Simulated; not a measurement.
# Cr: spin-wave dispersion

Chromium (Cr, space group Im3̄m, No. 229); a = 2.884 Å. Magnons computed with PBEsol, from exchange couplings between the atomic moments.

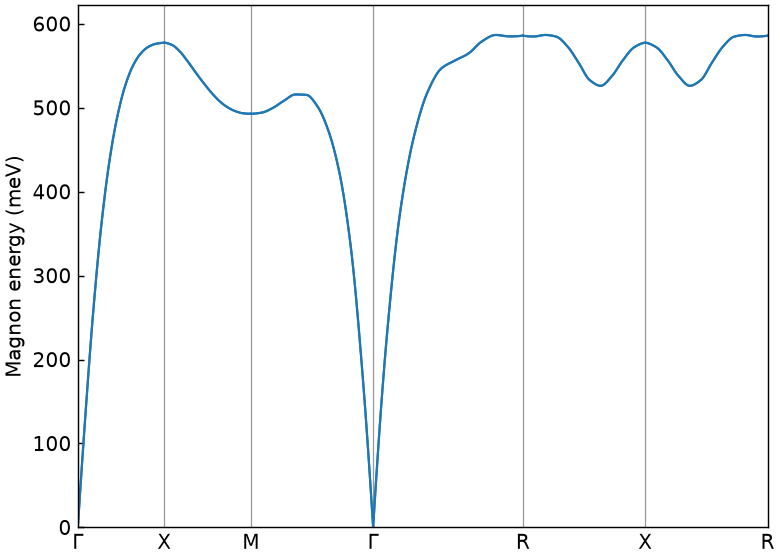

The order computed is antiferromagnetic, with moments of 0.94 μB on Cr. It is the lowest of the few orders that were tried for this material, which needn't be the order found in nature. Two branches, one for each magnetic atom of the cell and coinciding, reach up to 586.8 meV, at R. From Γ towards X the energy starts out roughly in proportion to the wavevector, as it should in an antiferromagnet. The path runs in the Brillouin zone of the magnetic cell, which is smaller than that of the crystal. The calculation is adiabatic: no gap from magnetic anisotropy, and no damping, which in a metal can wash out the upper branches.

The run (SCF, exchange couplings and bands, from a saved state, PBEsol, spin-polarised, Cr, 2 atoms, k-mesh 9×18×18, cutoff 420 eV) took 9.4 min on 2 threads of Arm Neoverse V2, shared host. The earlier runs whose files it reads are not counted.
